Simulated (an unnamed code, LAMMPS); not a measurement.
# Hybrid functionals on glassy 57SiO2-27Al2O3-16BaO (mol %) (149 atoms)

Wanted: a ladder of functionals for glassy 57SiO2-27Al2O3-16BaO (mol %) (149 atoms) at one geometry.

Program: the unnamed code. Level of theory: Kohn-Sham DFT, PBE, PAW (set soft_2), plane waves. Results are calculated unless marked as measured.

## Step 1: The starting structure

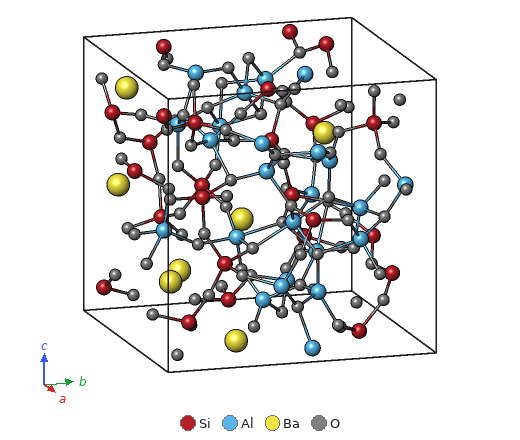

The cell as given, slightly off an axis (silicon red, aluminium blue, barium yellow, oxygen grey). Bonds to atoms that aren't drawn are left out.

The cell holds 149 atoms: 25 Si, 24 Al, 7 Ba and 93 O. Cell: a = 12.007 Å, b = 12.007 Å, c = 12.007 Å, α = 90.0°, β = 90.0°, γ = 90.0°. 149 atoms (25 Si, 24 Al, 7 Ba, 93 O) placed at random at 3.64 g/cm³, melted at 4000 K for 10 ps at fixed volume with the Morse and Coulomb pair potential with partial charges (Pedone, Malavasi, Menziani, Cormack and Segre, J. Phys. Chem. B 110, 11780 (2006)). Quenched from 4000 K to 300 K at 25 K/ps and fixed volume, held 5 ps.

Before any run, some limits are plain. The quench rate of 25 K/ps far exceeds what a furnace or splat quench reaches, so expect more defects and frozen-in strain than in a real sample. The network of bonds at the start is that of the classical potential that made the cell, and needn't be the one that DFT or experiment would give. The Brillouin zone is sampled at Γ only, in a cell whose shortest periodic width is 12 Å. No spin–orbit coupling is included, so levels derived from the heavy atoms are approximate.

## Step 2: Making the structure

A classical potential supplies the starting structure, since it reaches far longer times than DFT.

This step: classical MD, Morse and Coulomb pair potential with partial charges (Pedone, Malavasi, Menziani, Cormack and Segre, J. Phys. Chem. B 110, 11780 (2006)) (LAMMPS 22 Jul 2025 - Update 4).

Contents of in.lmp:

```
# melt-quench of Si25Al24Ba7O93
units metal
atom_style charge
boundary p p p
region box block 0 12.0072 0 12.0072 0 12.0072
create_box 4 box
mass 1 28.0850   # Si
mass 2 26.9815   # Al
mass 3 137.3270   # Ba
mass 4 15.9990   # O
create_atoms 1 random 25 254758 NULL overlap 1.5 maxtry 2000
create_atoms 2 random 24 254765 NULL overlap 1.5 maxtry 2000
create_atoms 3 random 7 254772 NULL overlap 1.5 maxtry 2000
create_atoms 4 random 93 254779 NULL overlap 1.5 maxtry 2000
pair_style hybrid/overlay pedone 5.5 coul/long 8.0
pair_coeff * * coul/long
pair_coeff 1 4 pedone 0.340554 2.006700 2.100000 1   # Si-O
pair_coeff 2 4 pedone 0.361581 1.900442 2.164818 0.9   # Al-O
pair_coeff 3 4 pedone 0.065011 1.547596 3.393410 5   # Ba-O
pair_coeff 4 4 pedone 0.042395 1.379316 3.618701 22   # O-O
set type 1 charge 2.4
set type 2 charge 1.8
set type 3 charge 1.2
set type 4 charge -1.2
kspace_style pppm 1.0e-4
neigh_modify delay 0 every 1 check yes
thermo_style custom step time temp pe press density
thermo_modify norm yes
timestep 0.002
thermo 100
min_style cg
minimize 1e-4 1e-4 200 2000
reset_timestep 0
velocity all create 4000 254759 mom yes dist gaussian
# [... 11 lines left out ...]
fix md all nvt temp 4000 300 0.2
run 74000 post no
unfix md
thermo 1250
fix md all nvt temp 300 300 0.2
run 2500 post no
unfix md
write_dump all custom glass.dump id type xs ys zs modify sort id
```

The run is started by

```sh
$ lmp -in in.lmp -log none -nocite
```

Numbers of over 12 decimals in the logs are rounded to 6 here.

Log:

```text
LAMMPS (22 Jul 2025 - Update 4)
Created orthogonal box = (0 0 0) to (12.0072 12.0072 12.0072)
Created 25 atoms
Created 24 atoms
Created 7 atoms
Created 93 atoms
PPPM initialization ...
  G vector (1/distance) = 0.39376572
  grid = 15 15 15
  estimated relative force accuracy = 3.521981e-05
   Step          Time           Temp          PotEng         Press         Density
         0   0              0              1.8281007      1154051.5      3.6440058
        97   0.194          0             -14.831966      63278.955      3.6440058
97 steps with 149 atoms
Minimization stats:
  Stopping criterion = energy tolerance
  Energy initial, next-to-last, final =
       1.8281007309202   -14.830632126953  -14.8319663807948
  Force two-norm initial, final = 469.69972 2.5789985
  Iterations, force evaluations = 97 108
   Step          Time           Temp          PotEng         Press         Density
[... 7 lines left out ...]
      2499   4.998          4162.0256     -14.438606      88299.789      3.6440058
      3332   6.664          4515.0099     -14.40867       117716.01      3.6440058
      4165   8.33           3581.3691     -14.423882      111965.07      3.6440058
      4998   9.996          3667.9183     -14.352394      132476.74      3.6440058
      5831   11.662         4444.2103     -14.435911      106012.47      3.6440058
[... 1 line left out ...]
5000 steps with 149 atoms
   Step          Time           Temp          PotEng         Press         Density
[... 11 lines left out ...]
     80000   160            338.50366     -15.016916      12128.642      3.6440058
74000 steps with 149 atoms
   Step          Time           Temp          PotEng         Press         Density
     80000   160            338.50366     -15.016916      12128.642      3.6440058
     81250   162.5          307.02818     -15.018262     -3267.4272      3.6440058
     82500   165            302.52281     -15.020411      8637.3753      3.6440058
2500 steps with 149 atoms
```

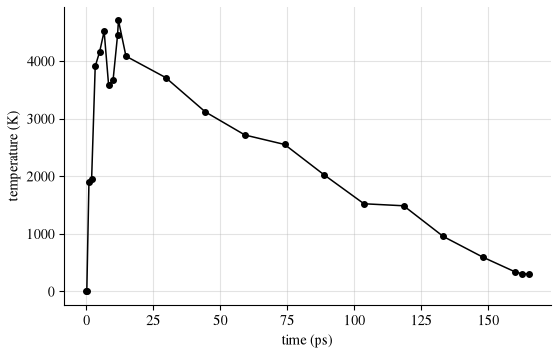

Temperature, plotted against time.

## Step 3: Plane-wave single point

The first run fixes the reference, at a cutoff of 420 eV.

Contents of input.yaml:

```yaml
crystal:
  lattice:
    - [12.0072, 0.0, 0.0]
    - [0.0, 12.0072, 0.0]
    - [0.0, 0.0, 12.0072]
  atoms:
    - { symbol: Si, position: [0.04882, 0.80666, 0.22624] }
    - { symbol: Si, position: [0.26195, 0.82256, 0.97553] }
    - { symbol: Si, position: [0.18472, 0.24004, 0.98944] }
    - { symbol: Si, position: [0.00648, 0.24399, 0.59896] }
    - { symbol: Si, position: [0.44299, 0.63779, 0.47737] }
    - { symbol: Si, position: [0.7457, 0.20818, 0.56818] }
    - { symbol: Si, position: [0.52083, 0.53539, 0.70311] }
    - { symbol: Si, position: [0.63372, 0.19282, 0.08613] }
    - { symbol: Si, position: [0.18587, 0.48154, 0.04716] }
    - { symbol: Si, position: [0.31019, 0.34351, 0.50274] }
    - { symbol: Si, position: [0.07826, 0.83196, 0.64194] }
    - { symbol: Si, position: [0.7008, 0.80686, 0.0263] }
    - { symbol: Si, position: [0.37141, 0.96176, 0.28953] }
    - { symbol: Si, position: [0.12197, 0.06804, 0.7469] }
    - { symbol: Si, position: [0.77353, 0.17199, 0.84957] }
    - { symbol: Si, position: [0.10763, 0.25531, 0.34839] }
    - { symbol: Si, position: [0.01768, 0.76367, 0.96897] }
    - { symbol: Si, position: [0.17845, 0.01882, 0.12328] }
    - { symbol: Si, position: [0.72612, 0.29812, 0.31431] }
    - { symbol: Si, position: [0.68166, 0.86853, 0.77832] }
    - { symbol: Si, position: [0.6156, 0.95695, 0.208] }
    - { symbol: Si, position: [0.53872, 0.02064, 0.63068] }
    - { symbol: Si, position: [0.69937, 0.46757, 0.93509] }
    - { symbol: Si, position: [0.94962, 0.55792, 0.50695] }
    - { symbol: Si, position: [0.93878, 0.00393, 0.92371] }
    - { symbol: Al, position: [0.72062, 0.6909, 0.66232] }
    - { symbol: Al, position: [0.16132, 0.45759, 0.67855] }
    - { symbol: Al, position: [0.70723, 0.55933, 0.44495] }
    - { symbol: Al, position: [0.42406, 0.28425, 0.9448] }
    - { symbol: Al, position: [0.98087, 0.35772, 0.80736] }
    - { symbol: Al, position: [0.54746, 0.49641, 0.12773] }
    - { symbol: Al, position: [0.33703, 0.49458, 0.83723] }
    [... 111 atom lines left out ...]
    - { symbol: O, position: [0.60054, 0.06814, 0.11655] }
    - { symbol: O, position: [0.54227, 0.2555, 0.34651] }
    - { symbol: O, position: [0.0491, 0.26571, 0.47206] }
    - { symbol: O, position: [0.87448, 0.25878, 0.59784] }
    - { symbol: O, position: [0.13209, 0.74784, 0.3119] }
    - { symbol: O, position: [0.46012, 0.22637, 0.80206] }
kpoints:
  mp_grid: { grid: [1, 1, 1] }
hamiltonian:
  xc: pbe
scf:
  occupations: { method: fixed }
output:
  forces: true
  stress: true
  populations: true
  dos:
    method: { smearing: { sigma: 0.08 } }
    de: 0.1
    projected: { site_lists: { Al: [Al], Ba: [Ba], O: [O], Si: [Si] } }
  eigenvalues: true
  write_density: true
  write_potential: true
  volumetric_format: npy
```

The run is started by

```sh
$ dft run input.yaml --threads 4 --pin off --max-ram 8192MiB --backend cpu --events-out ev --progress --plain --runs-dir out
```

Log:

```text
Engine: dft, aarch64-unknown-linux-gnu
Pseudopotentials: kind: paw
Pseudopotential: Si, paw, valence charge 4, recommended cutoff 420 eV (normal), Si.paw
Pseudopotential: Al, paw, valence charge 3, recommended cutoff 420 eV (normal), Al.paw
Pseudopotential: Ba, paw, valence charge 10, recommended cutoff 420 eV (normal), Ba.paw
Pseudopotential: O, paw, valence charge 6, recommended cutoff 420 eV (normal), O.paw
[... 5 lines on functional and potentials left out ...]
Crystal: 149 atoms, lattice volume = 1731.112 Å³
Basis set: ecut = 420 eV, 33833 PW (Γ), exchange–correlation on 162×162×162 points (8 copies of the dense FFT grid, shifted against one another)
Bands: 549, of which v1, the nominal top of the filled ones, is band 400 counted from 1 (399 counted from 0)
Symmetry: 1 space group operations
Space group: P1 (ITA 1), of the structure as read, at distance tolerance 1.2e-4 Å
k-points: 1
[... 9 lines on functional and potentials left out ...]
Initial density: superposition of atomic densities (neutral atoms: chi_scale 0, normalization atom), corrected by the library's trained network
Initial wavefunctions: pseudopotential atomic-orbital guess
Functional: x = pbe(κ = 0.804, μ = 0.219515), c = pbe(β = 0.066725)
SCF iter   1: F=—  HF=-123383.768035 eV  |F-HF|=—  |Δ(HF+E_count)|=         —  Δρ=2.50e-3  dr2=1.04e-1  ethr=1.77e-3  ⟨swp⟩=5.0  Hψ=1989  notcnv=0  defer=147
preconditioner: auto → Resta (q_TF=auto, 2.399 Å⁻¹)  ε∞=3.6  [insulator: Δε(μ)=3.601 eV  Ē_g=15.567 eV  n_scr=436 (ndim 8)  ℏωp=25.0 eV  f_vac=0.031  ε∞_Penn≈3.6]
SCF iter   2: F=—  HF=-123383.767855 eV  |F-HF|=—  |Δ(HF+E_count)|=   1.81e-4  Δρ=1.39e-3  dr2=2.58e-2  ethr=1.30e-5  ⟨swp⟩=2.0  Hψ=939  notcnv=0  defer=147
SCF iter   3: F=—  HF=-123383.771856 eV  |F-HF|=—  |Δ(HF+E_count)|=   4.00e-3  Δρ=5.96e-4  dr2=6.75e-3  ethr=3.22e-6  ⟨swp⟩=2.0  Hψ=711  notcnv=0  defer=147
SCF iter   4: F=—  HF=-123383.773293 eV  |F-HF|=—  |Δ(HF+E_count)|=   1.44e-3  Δρ=1.62e-4  dr2=4.99e-4  ethr=8.44e-7  ⟨swp⟩=2.0  Hψ=718  notcnv=0  defer=147
SCF iter   5: F=—  HF=-123383.773345 eV  |F-HF|=—  |Δ(HF+E_count)|=   5.20e-5  Δρ=9.57e-5  dr2=1.37e-4  ethr=6.24e-8  ⟨swp⟩=2.0  Hψ=747  notcnv=0  defer=147
SCF iter   6: F=—  HF=-123383.773350 eV  |F-HF|=—  |Δ(HF+E_count)|=   5.02e-6  Δρ=3.49e-5  dr2=1.80e-5  ethr=1.71e-8  ⟨swp⟩=3.0  Hψ=748  notcnv=0  defer=145
SCF iter   7: F=—  HF=-123383.777790 eV  |F-HF|=—  |Δ(HF+E_count)|=   4.44e-3  Δρ=1.35e-5  dr2=2.30e-6  ethr=2.25e-9  ⟨swp⟩=3.0  Hψ=950  notcnv=0  defer=145
SCF iter   8: F=—  HF=-123383.777791 eV  |F-HF|=—  |Δ(HF+E_count)|=   7.28e-7  Δρ=5.50e-6  dr2=4.21e-7  ethr=2.88e-10  ⟨swp⟩=2.0  Hψ=797  notcnv=0  defer=145
SCF iter   9: F=-123383.777791 eV  HF=-123383.777791 eV  |F-HF|=1.13e-8  |Δ(HF+E_count)|=   2.32e-7  Δρ=1.93e-6  dr2=5.61e-8  ethr=1.25e-11  ⟨swp⟩=24.0  Hψ=5858  notcnv=0
SCF 1 converged in 9 iterations: F = -123383.777791 eV  dr2 = 5.61e-8
  greatest PAW one-centre occupation: 0.955 electrons in one spin orbital (limit 2), on the Ba atom at site 52 (counted from 0), in its partial waves of l = 0
SCF converged after 9 iterations
Free energy (F): -123383.777791 eV
Harris-Foulkes:  -123383.777791 eV  (|F-HF|=1.13e-8)
Internal energy: -123383.777791 eV  (E = F + TS)
E sigma→0 (E₀):  -123383.777791 eV
Fermi energy:    6.545363 eV
--- Per-component energies (eV) ---
  E_band       = -1301.803596
  E_kinetic    = 19609.735080
  E_local      = -41897.039784  (includes V_loc(G=0)·N_el)
  E_nonlocal   = 5719.410929
  E_hartree    = 15417.018584
  E_xc         = -10501.337104
  E_vxc        = -11741.827119  (∫ρ·V_xc dr)
  E_paw        = -75409.914696  (= ΣΔE_a)
  E_vpaw       = -3826.342890  (= ΣTr[D̂ρ^β])
  E_aug_tail   = 0.237030  (compensation charges beyond the density's cutoff)
  E_ewald      = -36321.887830
  E_smearing   = -0.000000  (= −TS)
  E_closure    = 0.000000  (closes the sum)
  Σ components = -123383.777791   (vs F -123383.777791, Δ=0.00e0)
--- Forces (eV/Å), atoms counted from 1 ---
  atom   1  Si     2.60234388     1.04542298    -1.83918518
  atom   2  Si    -2.00479787     1.19788117     3.75949318
  atom   3  Si    -1.35620431    -0.81178244     0.93320896
  atom   4  Si    -0.84888404    -2.87267114    -3.05209031
  atom   5  Si     0.40718951    -0.51378275    -0.80583475
  atom   6  Si     1.25263505    -1.57778022     1.85505380
  atom   7  Si     1.27614030    -2.22189773     2.58284882
  atom   8  Si     0.56508774    -0.01682489    -0.50050298
  atom   9  Si    -1.71322462    -0.50185481    -0.80192161
  atom  10  Si    -0.53477280    -2.80261970    -1.23495082
  atom  11  Si     1.23733327     1.36529100     1.53248552
  atom  12  Si    -1.11224175    -1.04707654     2.06873405
  atom  13  Si     3.98234669     1.44659335    -1.04201109
  atom  14  Si    -2.23303126    -1.14453444    -0.53762355
[...]
atom 148  O      0.83119697    -1.27340776     0.43616044
  atom 149  O     -0.33249852    -0.72812885     0.76505469
  max |Σ_I F_I| component: 6.61e-5 eV/Å
--- Stress (GPa, compression-positive) ---
        8.848578       0.844317      -1.501538
        0.844319       9.448183       1.257061
       -1.501538       1.257059      10.010618
  P = ⅓ Tr σ = 9.4358 GPa (94.358 kbar)
--- Band table (eV) ---
  k-point 0: bands = ["-20.5254", "-20.1789", "-19.7096", "-19.5704", [... 533 levels ...], "15.8676", "15.8857", "15.8989", "15.9006", "15.9386", "15.9602", "15.9730", "15.9919", "16.0029", "16.0191", "16.0378", "16.0519"]
--- Löwdin populations: 149 sites ---
  site symbol       q [e]
     0     Si      2.2521
     1     Si      2.3210
     2     Si      2.3005
[...]
148      O      6.8771
  spilling = 0.011791 (of n_electrons = 800.000000)
```

It took 58 s on 4 threads of Arm Neoverse V1, shared host; peak memory 2.7 GiB; 3.6 min of CPU time.

In the SCF lines HF is the Harris–Foulkes energy and dr2 the Hartree energy of the density residual, in eV; the loop may stop once dr2 is under the threshold and the program's other checks hold. Hψ counts applications of the Hamiltonian.

Read from the output:

- free energy: -123383.7778 eV
- free energy per atom: -828.0790 eV/atom
- SCF cycles: 9
- pressure: 9.436 GPa
- r.m.s. force component: 1.326 eV/Å
- longest force: 4.989 eV/Å
- Fermi energy: 6.545 eV
- gap (highest filled to lowest empty level): 3.488 eV
- spilling of the projection: 0.01179

The r.m.s. force component of 1.3 eV/Å and the pressure of 9.4 GPa set the scale for the differences below.

(Part 1 of 3 ends here.)

[Logs are printed without paths, hosts, clocks, repeated set-up lines and the standing remarks that a program may print on its own settings, such as how far it seeks lower states.]

[Hosts, paths, dates, database ids (printed as entryN), source tags and the programs' standing remarks are cut or masked in the printed files.]
